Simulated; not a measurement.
# Which phonons of Sc the electrons damp

Sc (space group Fm3̄m, No. 225), with a = 4.554 Å. Computed with PBEsol: phonons by linear response on 4 × 4 × 4 wavevectors and couplings interpolated to a 20 × 20 × 20 mesh, at the computed lattice constants. The area of each dot shows the half width of that phonon.

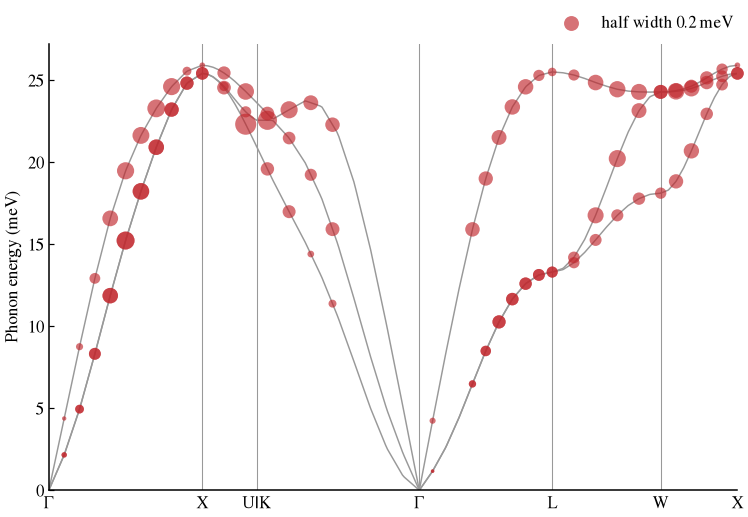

Phonons decay into electron–hole pairs, which gives them a width. The largest half width on these lines is 0.40 meV, for a phonon of 22.3 meV between U and X, about 20 % of the way from U. Dots stand at the 34 wavevectors for which widths are at hand; bare stretches of the lines say nothing on damping. Summed over the whole zone the coupling constant is λ = 0.60. Halving the mesh of the coupling within this run changes λ by 6 %, so it is settled no better than that.

This is not the usual form of Sc, which has the space group P6₃/mmc.

Cost of the run (DFPT phonons and electron-phonon coupling, PBEsol, Sc, 1 atom, k-mesh 12×12×12, cutoff 420 eV, q-mesh 4×4×4, dense mesh 20×20×20): 2.1 min of wall time on 4 threads of Arm Neoverse V1, shared host.
